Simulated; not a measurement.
# Structure of RbCl

RbCl (space group Pm3̄m, No. 221); a = 3.785 Å. Cell and atoms were relaxed with LDA.

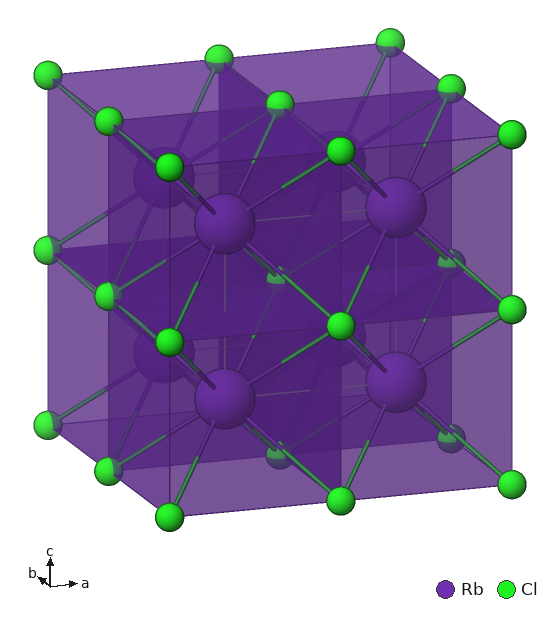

The Rb atoms sit inside the shaded polyhedra. The frame is the conventional cell. Atoms beyond the cell are drawn where they complete the neighbours of those inside.

Each Rb has eight Cl neighbours, 3.28 Å away, at the corners of a regular cube. The RbCl₈ cubes share faces, edges and corners with one another. Each Cl is bound to eight Rb. Taken together, the bonds run through the whole crystal in three dimensions.

With 1 formula unit in a cell of 54.2 Å³ the density is 3.70 g/cm³. RbCl normally takes another structure (Fm3̄m).

The run (cell relaxation, LDA, RbCl, 2 atoms, k-mesh 6×6×6, cutoff 420 eV) took 0.71 s on 4 threads of Arm Neoverse V2, shared host.
